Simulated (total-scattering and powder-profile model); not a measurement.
# NiSi₂: G(r) from the crystal structure

NiSi₂ in the cubic space group Fm3̄m, with a = 5.406 Å. Total scattering of X-rays by this structure would give the G(r) below, computed and cut at Q = 20 Å⁻¹.

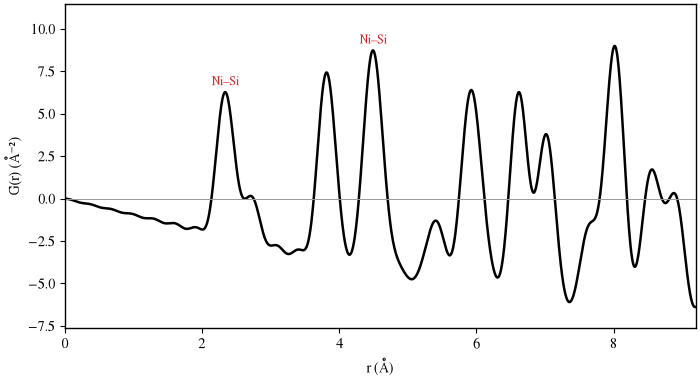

The first peak, at 2.34 Å, comes from Ni–Si pairs: in the structure Ni has eight Si neighbours at 2.34 Å. Next come Si–Si pairs at 2.70 Å. Below the first distance there are no pairs, so G(r) falls along −4πρ₀r, here with ρ₀ = 0.076 atoms/Å³; the ripples on that line and between the peaks come from the cut at Q = 20 Å⁻¹. With X-rays a pair counts by the product of its electrons: Ni–Ni weighs 4.0 times as much as Si–Si.

| pair | distance (Å) | neighbours per first atom |
| --- | --- | --- |
| Ni–Si | 2.34 | 8 |
| Si–Si | 2.70 | 6 |
| Ni–Ni | 3.82 | 12 |
| Si–Si | 3.82 | 12 |
| Ni–Si | 4.48 | 24 |
| Si–Si | 4.68 | 8 |
| Ni–Ni | 5.41 | 6 |
